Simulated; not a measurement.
# The band structure of HgSe, by element

HgSe in the cubic space group F4̄3m, with a = 6.078 Å. Calculated with the PBE functional and spin–orbit coupling (a plane-wave cutoff of 420 eV and 12 × 12 × 12 k-points). The size of the dots shows how much of each state lies on each element, as shares of the weight projected on atoms.

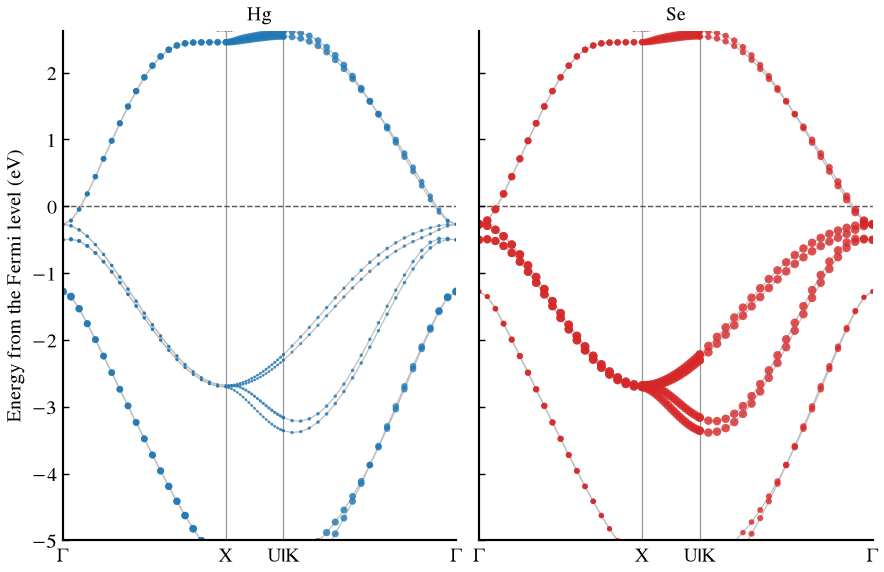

Within 0.3 eV of the Fermi level the states on these lines have 81 % of their weight on Se and 19 % on Hg.

Measured cost: 17 s on 4 threads of AMD EPYC 7R43 (Zen 3), shared host (SCF and bands, PBE, spin-orbit, HgSe, 2 atoms, k-mesh 12×12×12, cutoff 420 eV).
